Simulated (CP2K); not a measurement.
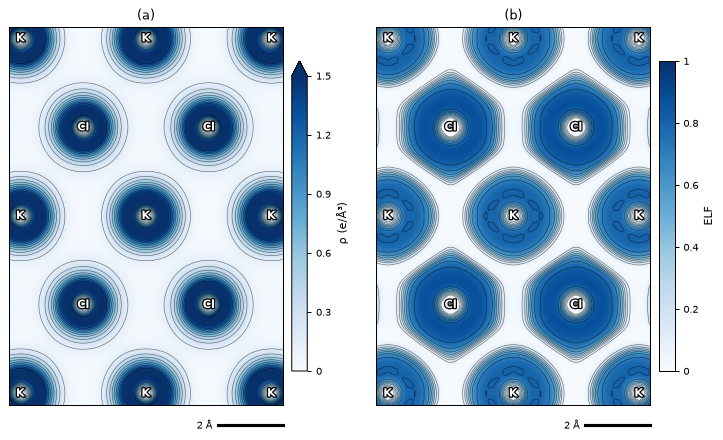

*KCl. (a) valence charge density (pseudo); (b) ELF on the (110) plane of the calculation cell.*

Space group Pm-3m; a structure from a database of computed crystals, not necessarily the ambient phase.

Level of theory: CP2K 2026.2, Kohn-Sham DFT of a periodic cell, PBE-hybrid, GTH-PBE0 with UZH-DZVP basis.

In a pseudopotential calculation such maps are meaningful between the atoms, not at the nuclei.

### Interpret the plot.

- Atoms in the plane: K and Cl.
- K–Cl (3.32 Å): ρ at the midpoint is about 0.08 e/Å³; the ELF is about 0.05 at the midpoint (an ionic contact with no shared pair).
- Between the atoms the lowest density in this plane is 0.007 e/Å³.
- The features right at K lie inside the core regions, where the map follows smoothed inner orbitals and isn't to be read closely.

Run time: the PBE-hybrid single point behind this (16 atoms in its input) took 95 s (wall time) on 4 threads of Arm Neoverse N1. Command: `OMP_NUM_THREADS=4 cp2k.psmp -i kcl_scf.inp -o kcl_scf.out`. The host was shared with other jobs, which can slow a run.
